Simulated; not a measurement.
# CsO2 (Cmmm): relaxation for a chemical potential

Aim: the relaxed structure and energy per atom of CsO2 (Cmmm), a reference for formation energies.

Calculated with an electronic-structure code; plane-wave PAW DFT, r2SCAN; relaxation of a reference phase for chemical potentials; PAW set soft_1.

## Step 1: The starting structure

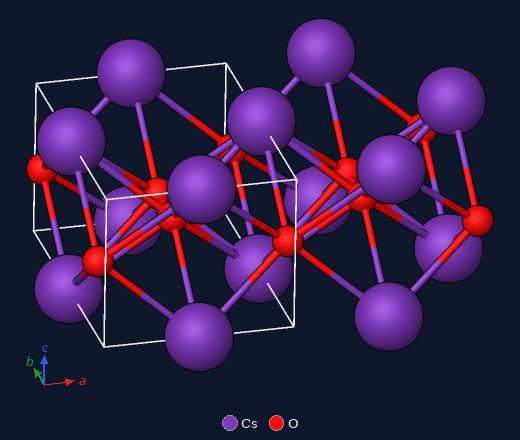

Start, viewed slightly off an axis; caesium purple, oxygen red. 2×1×1 cells are drawn. This picture shows the conventional cell, with its axes. Some periodic images of atoms are drawn too.

## Step 2: Reference phase

Lattice and positions are set free, within the symmetry that the program keeps.

r2scan/input.yaml reads:

```yaml
crystal:
  lattice:
    - [2.3968705, -3.2692551, 0.0]
    - [2.3968705, 3.2692551, 0.0]
    - [0.0, 0.0, 4.0077147]
  atoms:
    - { symbol: Cs, position: [0.5, 0.5, 0.0], spin: 0.3 }
    - { symbol: O, position: [0.10308105, 0.89691895, 0.5], spin: 0.3 }
    - { symbol: O, position: [0.89691895, 0.10308105, 0.5], spin: 0.3 }
magnetization:
  spin_polarized: true
basis:
  ecutwfc: 500
  xc_grid: 2
hamiltonian:
  xc: r2scan
  pseudopotentials: { kind: paw, paw: { folder: soft_1 } }
kpoints:
  mp_grid: { grid: [10, 10, 10] }
scf:
  occupations: { method: fermi_dirac, width: 0.05 }
  max_iter: 150
output:
  forces: true
  stress: true
relax:
  f_tol: 0.01
  max_steps: 60
  cell: {}
checkpoint:
  write: "../r2scan.run"
  compress: false
  write_wavefunctions: false
  write_every: 100000
```

Command:

```bash
dft run input.yaml --threads 4 --pin off --max-ram 6594MiB --backend cpu --events-out ev --progress --plain --runs-dir out
```

Numbers of over 12 decimals in the logs are rounded to 6 here.

Output:

```text
[... repeated set-up lines and file paths are left out, and long positions are rounded to six places ...]
Engine: dft, aarch64-unknown-linux-gnu
Pseudopotentials: kind: paw
Pseudopotential: Cs, paw, valence charge 9, recommended cutoff 500 eV (meta_gga), soft_1/Cs.paw
Pseudopotential: O, paw, valence charge 6, recommended cutoff 500 eV (meta_gga), soft_1/O.paw
Functional definition: r2SCAN
  parameter k0 = 0.174
  parameter k1 = 0.065
  parameter a1 = 4.9479
  exchange = r2scan_x(k0 = k0, k1 = k1, a1 = a1)
  correlation = r2scan_c
Crystal: 3 atoms, lattice volume = 62.809 Å³
Basis set: ecut = 500 eV, 1625 PW (Γ), exchange–correlation on 60×60×60 points (8 copies of the dense FFT grid, shifted against one another)
Bands: 15, of which v1, the nominal top of the filled ones, is band 11 counted from 1 (10 counted from 0)
Symmetry: 8 space group operations
Space group: Cmmm (ITA 65), of the structure as read, at distance tolerance 4.0e-5 Å
Magnetic group: BNS 65.481 (UNI 579), of the structure as read, at distance tolerance 4.0e-5 Å
k-points: 186 of 1000
Non-local potential: Cs, projectors of the file, l = 0: 3, l = 1: 2, l = 2: 2, l = 3: 2
Non-local potential: O, projectors of the file, l = 0: 2, l = 1: 2, l = 2: 1
PAW form: soft (Blöchl's): semilocal exchange-correlation on the pseudo side does not see the compensation charge
PAW frozen core: Cs, regenerated for the run's functional (the file was generated under x = pbe(κ = 0.804, μ = 0.219515), c = pbe(β = 0.066725))
PAW frozen core: O, regenerated for the run's functional (the file was generated under x = pbe(κ = 0.804, μ = 0.219515), c = pbe(β = 0.066725))
PAW one-centre angular grid: Cs, 302 points (default); XC on 160 Gauss nodes
PAW one-centre angular grid: O, 302 points (default); XC on 160 Gauss nodes
Initial density: superposition of atomic densities (chi_scale 0.1, normalization cell, long waves kept (reshape's long-wave potential 0.00 eV rms))
Starting moments: Σ|m| = 0.9 μB on 3 of 3 sites
Initial wavefunctions: pseudopotential atomic-orbital guess
Functional: x = r2scan, c = r2scan; τ floored in thin density (d = 2e-4 eV/Å³)
SCF iter   1: F=—  HF=-6822.502864 eV  |F-HF|=—  |Δ(HF+E_count)|=         —  Δρ=5.04e-2 (↑4.94e-2 ↓5.04e-2)  dr2=6.62e0  dr2_τ=2.42e-2  dr2_m=5.83e-2  M=0.668 μB ∫|m|=0.686 μB  β_m=0.30  ethr=3.10e-3  ⟨swp⟩=6.9  Hψ=37951  notcnv=0
preconditioner: auto → Kerker (q_TF=auto, 2.273 Å⁻¹)  [metal: Δε(μ)=0.008 eV  Ē_g=11.751 eV  σ=0.050 eV  W_gap=0.04  n_scr=16 (ndim 8)  ℏωp=19.3 eV  f_vac=0.001  D(μ)=2.25/eV (n_scr^D=20)]
spin=Collinear: Kerker preconditioning applied to the charge; magnetization (m = ρ↑ − ρ↓) channel mixes plain (no charge-response kernel on spin).
SCF iter   2: F=—  HF=-6821.336294 eV  |F-HF|=—  |Δ(HF+E_count)|=    1.17e0  Δρ=3.27e-2 (↑2.99e-2 ↓3.27e-2)  dr2=2.37e0  dr2_τ=1.08e-2  dr2_m=9.84e-2  M=0.872 μB ∫|m|=0.888 μB  β_m=0.30  ethr=3.10e-3  ⟨swp⟩=2.9  Hψ=13432  notcnv=0  κ⁻¹=1.0e0(r=1)
SCF iter   3: F=—  HF=-6820.793241 eV  |F-HF|=—  |Δ(HF+E_count)|=   5.43e-1  Δρ=2.42e-2 (↑2.42e-2 ↓1.36e-2)  dr2=4.02e-1  dr2_τ=1.04e-2  dr2_m=1.24e-1  M=0.999 μB ∫|m|=1.017 μB  β_m=0.30  ethr=3.10e-3  ⟨swp⟩=4.3  Hψ=14787  notcnv=0  κ⁻¹=8.9e-3(r=2)
SCF iter   4: F=—  HF=-6820.728817 eV  |F-HF|=—  |Δ(HF+E_count)|=   6.44e-2  Δρ=1.59e-2 (↑1.59e-2 ↓9.89e-3)  dr2=8.63e-2  dr2_τ=3.57e-3  dr2_m=7.49e-2  M=1.000 μB ∫|m|=1.025 μB  β_m=0.30  ethr=1.91e-3  ⟨swp⟩=4.0  Hψ=14011  notcnv=0  defer=1  κ⁻¹=1.0e-3(r=3)
SCF iter   5: F=—  HF=-6820.745618 eV  |F-HF|=—  |Δ(HF+E_count)|=   1.68e-2  Δρ=1.19e-2 (↑5.87e-3 ↓1.19e-2)  dr2=3.49e-2  dr2_τ=1.50e-3  dr2_m=4.27e-2  M=1.000 μB ∫|m|=1.032 μB  β_m=0.30  ethr=4.11e-4  ⟨swp⟩=3.4  Hψ=13323  notcnv=0  defer=1  κ⁻¹=1.1e-4(r=4)
SCF iter   6: F=—  HF=-6820.755623 eV  |F-HF|=—  |Δ(HF+E_count)|=   1.00e-2  Δρ=8.15e-3 (↑5.85e-3 ↓8.15e-3)  dr2=3.47e-3  dr2_τ=6.64e-4  dr2_m=2.77e-2  M=1.000 μB ∫|m|=1.039 μB  β_m=0.30  ethr=1.66e-4  ⟨swp⟩=4.1  Hψ=12309  notcnv=0  κ⁻¹=2.3e-5(r=5)
SCF iter   7: F=—  HF=-6820.766838 eV  |F-HF|=—  |Δ(HF+E_count)|=   1.12e-2  Δρ=6.95e-3 (↑4.71e-3 ↓6.95e-3)  dr2=3.28e-3  dr2_τ=3.96e-4  dr2_m=1.87e-2  M=1.000 μB ∫|m|=1.045 μB  β_m=1.20  ethr=1.65e-5  ⟨swp⟩=2.2  Hψ=10057  notcnv=0
Mixer restart at iter 7: flushing history
spin-set hold released at iteration 7 (site moments contracting): the magnetisation degrees of freedom join the quasi-Newton model from the next iteration; the mixer history was flushed
SCF iter   8: F=—  HF=-6820.779963 eV  |F-HF|=—  |Δ(HF+E_count)|=   1.31e-2  Δρ=5.80e-3 (↑1.34e-3 ↓5.80e-3)  dr2=1.08e-2  dr2_τ=1.29e-4  dr2_m=3.08e-3  M=1.000 μB ∫|m|=1.067 μB  β_m=1.20  ethr=1.56e-5  ⟨swp⟩=2.1  Hψ=11072  notcnv=0  κ⁻¹=1.0e0(r=1)
SCF iter   9: F=—  HF=-6820.786891 eV  |F-HF|=—  |Δ(HF+E_count)|=   6.93e-3  Δρ=5.74e-3 (↑2.29e-3 ↓5.74e-3)  dr2=1.39e-2  dr2_τ=1.03e-4  dr2_m=1.76e-3  M=1.000 μB ∫|m|=1.070 μB  β_m=1.20  ethr=1.56e-5  ⟨swp⟩=2.0  Hψ=10217  notcnv=0  κ⁻¹=2.6e-2(r=2)
SCF iter  10: F=—  HF=-6820.783015 eV  |F-HF|=—  |Δ(HF+E_count)|=   3.88e-3  Δρ=5.92e-3 (↑2.14e-3 ↓5.92e-3)  dr2=1.37e-2  dr2_τ=1.09e-4  dr2_m=2.12e-3  M=1.000 μB ∫|m|=1.069 μB  β_m=1.20  ethr=1.56e-5  ⟨swp⟩=1.3  Hψ=6987  notcnv=0  κ⁻¹=8.2e-4(r=3)
SCF iter  11: F=—  HF=-6820.810074 eV  |F-HF|=—  |Δ(HF+E_count)|=   2.71e-2  Δρ=9.82e-4 (↑9.82e-4 ↓8.58e-4)  dr2=2.27e-3  dr2_τ=2.09e-5  dr2_m=1.57e-4  M=1.000 μB ∫|m|=1.079 μB  β_m=1.20  ethr=1.56e-5  ⟨swp⟩=3.0  Hψ=12676  notcnv=0  defer=1  κ⁻¹=2.1e-4(r=4)
SCF iter  12: F=—  HF=-6820.809852 eV  |F-HF|=—  |Δ(HF+E_count)|=   2.22e-4  Δρ=1.37e-3 (↑5.42e-4 ↓1.37e-3)  dr2=1.48e-3  dr2_τ=1.60e-5  dr2_m=3.64e-4  M=1.000 μB ∫|m|=1.076 μB  β_m=1.20  ethr=1.08e-5  ⟨swp⟩=2.0  Hψ=12627  notcnv=0  κ⁻¹=1.7e-4(r=5)
SCF iter  13: F=—  HF=-6820.810436 eV  |F-HF|=—  |Δ(HF+E_count)|=   5.84e-4  Δρ=6.98e-4 (↑4.89e-4 ↓6.98e-4)  dr2=6.26e-4  dr2_τ=7.01e-6  dr2_m=1.77e-5  M=1.000 μB ∫|m|=1.080 μB  β_m=1.20  ethr=7.05e-6  ⟨swp⟩=2.0  Hψ=10432  notcnv=0  κ⁻¹=1.6e-4(r=6)
SCF iter  14: F=—  HF=-6820.807928 eV  |F-HF|=—  |Δ(HF+E_count)|=   2.51e-3  Δρ=1.88e-3 (↑2.18e-4 ↓1.88e-3)  dr2=8.06e-4  dr2_τ=1.36e-5  dr2_m=5.17e-4  M=1.000 μB ∫|m|=1.074 μB  β_m=1.20  ethr=2.98e-6  ⟨swp⟩=2.1  Hψ=10990  notcnv=0  κ⁻¹=1.4e-4(r=7)
SCF iter  15: F=—  HF=-6820.810575 eV  |F-HF|=—  |Δ(HF+E_count)|=   2.65e-3  Δρ=3.56e-4 (↑1.52e-4 ↓3.56e-4)  dr2=6.51e-5  dr2_τ=1.55e-6  dr2_m=2.03e-5  M=1.000 μB ∫|m|=1.079 μB  β_m=1.20  ethr=2.98e-6  ⟨swp⟩=2.0  Hψ=12806  notcnv=0  defer=1  κ⁻¹=7.4e-5(r=8)
SCF iter  16: F=—  HF=-6820.810643 eV  |F-HF|=—  |Δ(HF+E_count)|=   6.80e-5  Δρ=2.94e-4 (↑9.15e-5 ↓2.94e-4)  dr2=2.56e-5  dr2_τ=6.22e-7  dr2_m=1.04e-5  M=1.000 μB ∫|m|=1.078 μB  β_m=1.20  ethr=3.10e-7  ⟨swp⟩=2.0  Hψ=10734  notcnv=0  κ⁻¹=1.0e-4(r=8)
SCF iter  17: F=—  HF=-6820.810696 eV  |F-HF|=—  |Δ(HF+E_count)|=   5.36e-5  Δρ=1.48e-4 (↑2.94e-5 ↓1.48e-4)  dr2=5.20e-6  dr2_τ=1.41e-7  dr2_m=3.13e-6  M=1.000 μB ∫|m|=1.079 μB  β_m=1.20  ethr=1.22e-7  ⟨swp⟩=2.0  Hψ=9444  notcnv=0  κ⁻¹=4.0e-5(r=8)
SCF iter  18: F=—  HF=-6820.810701 eV  |F-HF|=—  |Δ(HF+E_count)|=   4.72e-6  Δρ=7.64e-5 (↑2.35e-5 ↓7.64e-5)  dr2=1.67e-6  dr2_τ=5.26e-8  dr2_m=8.26e-7  M=1.000 μB ∫|m|=1.079 μB  β_m=1.20  ethr=2.48e-8  ⟨swp⟩=2.0  Hψ=9503  notcnv=0  κ⁻¹=5.9e-6(r=8)
SCF iter  19: F=—  HF=-6820.810705 eV  |F-HF|=—  |Δ(HF+E_count)|=   3.86e-6  Δρ=5.72e-5 (↑6.20e-6 ↓5.72e-5)  dr2=6.17e-7  dr2_τ=1.26e-8  dr2_m=4.66e-7  M=1.000 μB ∫|m|=1.079 μB  β_m=1.20  ethr=7.95e-9  ⟨swp⟩=2.1  Hψ=9600  notcnv=0  κ⁻¹=8.7e-6(r=8)
SCF iter  20: F=—  HF=-6820.810707 eV  |F-HF|=—  |Δ(HF+E_count)|=   1.82e-6  Δρ=7.76e-6 (↑3.80e-6 ↓7.76e-6)  dr2=2.67e-8  dr2_τ=6.86e-10  dr2_m=5.55e-9  M=1.000 μB ∫|m|=1.079 μB  β_m=1.20  ethr=4.76e-10  ⟨swp⟩=3.0  Hψ=21486  notcnv=0  κ⁻¹=1.5e-6(r=8)
SCF iter  21: F=-6820.810707 eV  HF=-6820.810707 eV  |F-HF|=4.91e-9  |Δ(HF+E_count)|=   1.47e-8  Δρ=2.24e-6 (↑2.18e-6 ↓2.24e-6)  dr2=7.42e-9  dr2_τ=1.64e-10  dr2_m=5.08e-11  M=1.000 μB ∫|m|=1.079 μB  ethr=1.27e-10  ⟨swp⟩=3.3  Hψ=15041  notcnv=0
SCF 1 converged in 21 iterations: F = -6820.810707 eV  dr2 = 7.42e-9
  greatest PAW one-centre occupation: 0.924 electrons in one spin orbital (limit 2), on the Cs atom at site 0 (counted from 0), in its partial waves of l = 0
relax step   1: F+E_penalty+E_count = -6820.81070663 eV  Δ(F+E_penalty+E_count) = +0.000e0 eV  max|allowed force component| = 5.689e-1 eV/Å  Δτ_max = 0.0000 Å  P = -0.614 GPa  Ω = 62.809 Å³  (21 SCF iters, dr2 threshold 1.00e-7 eV, accepted)
[... the SCF cycles and remarks between the steps are left out from here to the last step ...]
relax step   2: F+E_penalty+E_count = -6820.81413999 eV  Δ(F+E_penalty+E_count) = -3.433e-3 eV  max|allowed force component| = 2.469e-1 eV/Å  Δτ_max = 0.0063 Å  P = -0.293 GPa  Ω = 62.918 Å³  energy of the carried Pulay correction = -3.177e-5 eV  (8 SCF iters, dr2 threshold 3.00e-7 eV, accepted)
relax step   3: F+E_penalty+E_count = -6820.81491681 eV  Δ(F+E_penalty+E_count) = -7.768e-4 eV  max|allowed force component| = 1.252e-2 eV/Å  Δτ_max = 0.0041 Å  P = +0.019 GPa  Ω = 62.856 Å³  energy of the carried Pulay correction = -1.367e-5 eV  (6 SCF iters, dr2 threshold 3.00e-7 eV, accepted)
relax step   4: F+E_penalty+E_count = -6820.81491777 eV  Δ(F+E_penalty+E_count) = -9.539e-7 eV  max|allowed force component| = 1.350e-4 eV/Å  Δτ_max = 0.0003 Å  P = -0.001 GPa  Ω = 62.868 Å³  energy of the carried Pulay correction = -1.729e-5 eV  (6 SCF iters, dr2 threshold 9.79e-9 eV, accepted)
Initial wavefunctions: pseudopotential atomic-orbital guess (no wavefunctions were taken with the density)
iter 1 solved again at ethr=3.71e-7 eV; its pass at ethr=3.10e-3 eV (dr2=7.79e-5 eV) is discarded
SCF iter   1: F=—  HF=-6820.814956 eV  |F-HF|=—  |Δ(HF+E_count)|=         —  Δρ=7.49e-6 (↑6.97e-6 ↓7.49e-6)  dr2=1.30e-8  dr2_τ=1.21e-8  dr2_m=3.88e-10  M=1.000 μB ∫|m|=1.079 μB  β_m=1.20  ethr=3.71e-7  ⟨swp⟩=3.0  Hψ=49333  notcnv=0
eigensolver tolerance schedule: the retry pair's looser diagonalisation over-reported the residual by 5973.14 of it (diagonalisation noise at 2.51 of the residual, at the tolerance the schedule requests for it); [...]
SCF iter   2: F=—  HF=-6820.814957 eV  |F-HF|=—  |Δ(HF+E_count)|=   3.22e-7  Δρ=5.22e-6 (↑5.22e-6 ↓5.11e-6)  dr2=7.61e-9  dr2_τ=3.84e-9  dr2_m=1.25e-11  M=1.000 μB ∫|m|=1.079 μB  β_m=1.20  ethr=6.21e-11  ⟨swp⟩=2.6  Hψ=10179  notcnv=0  κ⁻¹=1.0e0(r=1)
SCF iter   3: F=—  HF=-6820.814957 eV  |F-HF|=—  |Δ(HF+E_count)|=   4.14e-8  Δρ=2.55e-6 (↑2.45e-6 ↓2.55e-6)  dr2=2.65e-9  dr2_τ=8.76e-10  dr2_m=1.30e-11  M=1.000 μB ∫|m|=1.079 μB  β_m=1.20  ethr=3.62e-11  ⟨swp⟩=2.2  Hψ=9564  notcnv=0  κ⁻¹=2.2e-1(r=2)
SCF iter   4: F=—  HF=-6820.814957 eV  |F-HF|=—  |Δ(HF+E_count)|=   1.23e-8  Δρ=4.43e-7 (↑4.19e-7 ↓4.43e-7)  dr2=5.54e-10  dr2_τ=1.15e-11  dr2_m=1.68e-12  M=1.000 μB ∫|m|=1.079 μB  β_m=1.20  ethr=1.26e-11  ⟨swp⟩=2.2  Hψ=9455  notcnv=0  κ⁻¹=1.1e-2(r=3)
SCF iter   5: F=—  HF=-6820.814957 eV  |F-HF|=—  |Δ(HF+E_count)|=  5.09e-11  Δρ=3.80e-7 (↑3.80e-7 ↓3.53e-7)  dr2=2.92e-10  dr2_τ=1.48e-11  dr2_m=1.14e-12  M=1.000 μB ∫|m|=1.079 μB  β_m=1.20  ethr=2.64e-12  ⟨swp⟩=1.0  Hψ=5580  notcnv=0  κ⁻¹=5.0e-3(r=4)
SCF iter   6: F=—  HF=-6820.814957 eV  |F-HF|=—  |Δ(HF+E_count)|=  2.67e-10  Δρ=2.12e-7 (↑2.12e-7 ↓2.12e-7)  dr2=6.48e-11  dr2_τ=4.19e-12  dr2_m=4.42e-13  M=1.000 μB ∫|m|=1.079 μB  β_m=1.20  ethr=1.39e-12  ⟨swp⟩=2.3  Hψ=9481  notcnv=0  κ⁻¹=7.0e-4(r=5)
SCF iter   7: F=-6820.814957 eV  HF=-6820.814957 eV  |F-HF|=1.82e-11  |Δ(HF+E_count)|=  7.09e-11  Δρ=1.17e-7 (↑1.09e-7 ↓1.17e-7)  dr2=1.55e-11  dr2_τ=8.99e-13  dr2_m=2.11e-13  M=1.000 μB ∫|m|=1.079 μB  ethr=1.00e-12  ⟨swp⟩=5.0  Hψ=21316  notcnv=0
SCF 5 converged in 7 iterations: F = -6820.814957 eV  dr2 = 1.55e-11
relax step   5: F+E_penalty+E_count = -6820.81495668 eV  Δ(F+E_penalty+E_count) = -3.891e-5 eV  max|allowed force component| = 1.923e-4 eV/Å  Δτ_max = 0.0000 Å  P = -0.001 GPa  Ω = 62.868 Å³  stress off target by 6.76e-3 GPa  SCF on the basis re-selected at this cell (its energy is not comparable with the rows above)  (7 SCF iters)
basis re-selected at this cell: Δ(F+E_penalty+E_count) = -3.891e-5 eV, ΔP = -0.000 GPa vs the last step (what re-selecting the basis moved, of the pressure what is left beyond the Pulay correction that the steps carried, after the strain that the cell walked [...]
SCF converged after 7 iterations
Stability not checked: this state was not tested for a lower state beside it, because the mixer in use, unlike msr1, does not test its closes by its own steps (another_mixer; see scf.mixing.algorithm and scf.lower_state_search)
Magnetization: 1.0000 μB (11.0000 up, 10.0000 down)
Absolute magnetization: 1.0781 μB (∫|ρ↑−ρ↓|, with the PAW one-centre terms)
Spin contamination: 0.0067 ħ² per cell (⟨S²⟩ above its minimum at these occupations)
Per-site moments (μB) at R_I (Å): [(-0.00372135, 1.315584), (0.323762, 0.550335), (0.323762, 0.550335)]
Free energy (F): -6820.814957 eV
Harris-Foulkes:  -6820.814957 eV  (|F-HF|=1.82e-11)
Internal energy: -6820.805686 eV  (E = F + TS)
E sigma→0 (E₀):  -6820.810321 eV
Entropy (-TS):   -0.009271 eV (-3.090 meV/atom)
Fermi energy:    5.761338 eV
--- Per-component energies (eV) ---
  E_band       = -95.187999
  E_kinetic    = 478.740110
  E_local      = -1075.920437  (includes V_loc(G=0)·N_el)
  E_nonlocal   = 126.731248
  E_hartree    = 400.234010
  E_xc         = -309.299373
  E_vxc        = -354.309880  (∫ρ·V_xc dr)
  E_paw        = -5413.728399  (= ΣΔE_a)
  E_vpaw       = -91.718206  (= ΣTr[D̂ρ^β])
  E_aug_tail   = 0.000510  (compensation charges beyond the density's cutoff)
  E_vtau       = 20.820562  (kinetic-family band-sum trace: ∫τ·v_τ [+ j·A + Jᵃ·Aᵃ] dr)
  E_ewald      = -1027.549354
  E_core_change = -0.014002  (= ΣΔE_core)
  E_smearing   = -0.009271  (= −TS)
  E_closure    = 0.000000  (closes the sum)
  Σ components = -6820.814957   (vs F -6820.814957, Δ=0.00e0)
--- Forces (eV/Å), atoms counted from 1 ---
  atom   1  Cs     0.00000000     0.00000000     0.00000000
  atom   2  O      0.00000000    -0.00019226     0.00000000
  atom   3  O      0.00000000     0.00019226     0.00000000
  max |Σ_I F_I| component: 0.00e0 eV/Å
--- Stress (GPa, compression-positive) ---
       -0.003035      -0.000000      -0.000000
       -0.000000       0.006759       0.000000
       -0.000000       0.000000      -0.006619
  P = ⅓ Tr σ = -0.0010 GPa (-0.010 kbar)
--- Relaxed structure (4 steps of the walk, 4 accepted, 1 SCFs on fresh bases) ---
  F+E_penalty+E_count = -6820.81495668 eV   max|allowed force component| = 1.923e-4 eV/Å   (the final SCF, on the basis selected at the relaxed cell)
  cell:  # Å, volume = 62.8683 Å³
    - [2.394528, -3.284811, -3.5210577224905947e-19]
    - [2.394528, 3.284811, 3.52105772249066e-19]
    - [0, 4.316394518731253e-19, 3.996421]
  atoms:
    - { symbol: Cs, position: [0.500000, 0.500000, 0] }
    - { symbol: O, position: [0.101539, 0.898461, 0.5] }
    - { symbol: O, position: [0.898461, 0.101539, 0.5] }
```

Elapsed: 52 s, on 4 threads of Arm Neoverse V2, shared host; peak memory 0.67 GiB.

The steps of the relaxation:

```tsv
step	energy less that of the first step (eV)	largest force component (eV/Å)	pressure (GPa)	volume (Å³)
1	0.0000	0.5689	-0.61	62.81
2	-0.0034	0.2469	-0.29	62.92
3	-0.0042	0.0125	0.02	62.86
4	-0.0042	0.0001	0.00	62.87
5*	-0.0042	0.0002	0.00	62.87
```

Relaxation steps marked * repeat the geometry before them on a plane-wave basis chosen anew for their cell, so energy and pressure can jump there.

The run keeps the 8 symmetry operations that it works with, so distortions that break them were not tested.

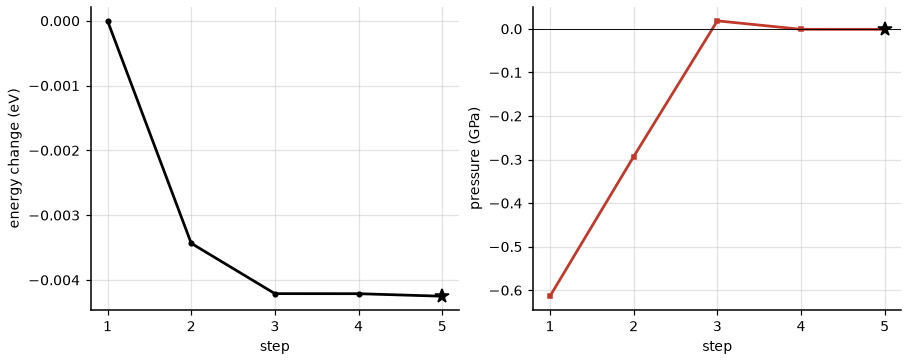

Energy and pressure along the relaxation. Stars mark steps on a basis chosen anew.

```tsv
conventional cell, symmetrised	before	after	change
a (Å)	4.794	4.789	-0.1 %
b (Å)	6.539	6.570	+0.5 %
c (Å)	4.008	3.996	-0.3 %
volume (Å³/atom)	20.94	20.96	+0.1 %
```

The atoms that moved most (Å, as changes of fractional coordinates times the final cell):

```tsv
atom	dx	dy	dz	length
O2	0.000	0.010	0.000	0.010
O3	0.000	-0.010	0.000	0.010
```

The relaxed structure:

```xyz
3
Lattice="2.3945 -3.2848 0.0000 2.3945 3.2848 0.0000 0.0000 0.0000 3.9964" Properties=species:S:1:pos:R:3 pbc="T T T"
Cs    2.3945    0.0000    0.0000
O     2.3945    2.6177    1.9982
O     2.3945   -2.6177    1.9982
```

This step gave:

```yaml
total_moment: 1.0000 μB
integral_of_the_absolute_spin_density: 1.078 μB
site_moments: -0.003721, 0.3238, 0.3238 μB
spin_contamination: 0.006667
energy_per_atom_on_the_program_s_zero: -2273.6034 eV
```

Site moment by atom:

```tsv
atom	site moment (μB)
Cs1	-0.004
O2	0.324
O3	0.324
```

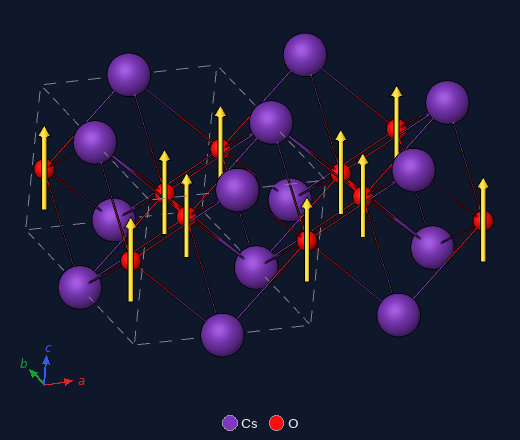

Site moment as arrows, the longest 0.324 μB. Up and down stand for the sign. Arrows give size and sign along the axis of quantisation, drawn up and down the page. 2×1×1 conventional cells are drawn. Some periodic images of atoms are drawn too.

The relaxation ends with a largest force component of 1.9e-4 eV/Å and a pressure of 0.00 GPa.

## Step 3: Summary of results

| Property | Result |
| --- | --- |
| formation energy from Cs (bcc) and O (O2 molecule) | -0.925 eV/atom |
| volume per atom, start and end | 20.94 and 20.96 Å³ |
| cell vectors at the end, lengths | 4.065, 4.065, 3.996 Å |
| total moment per atom | 0.33 μB |

In words: The cell grew by 0.1 % in volume. First to last step the energy falls by 0.004 eV, across changes of basis; the largest move, 0.010 Å, is that of O2 and 1 other atom alike. The energy per atom is on the program's own zero and has a meaning only in differences between runs alike. One magnetic start was tried, so a lower magnetic order may exist.

[Logs are printed without paths, hosts, clocks, repeated set-up lines and the standing remarks that a program may print on its own settings, such as how far it seeks lower states.]

[Elemental Th, Pa, Ac and Ra were run at their measured lattice, without relaxation.]

[Hosts, paths, dates, database ids (printed as entryN), source tags and the programs' standing remarks are cut or masked in the printed files.]
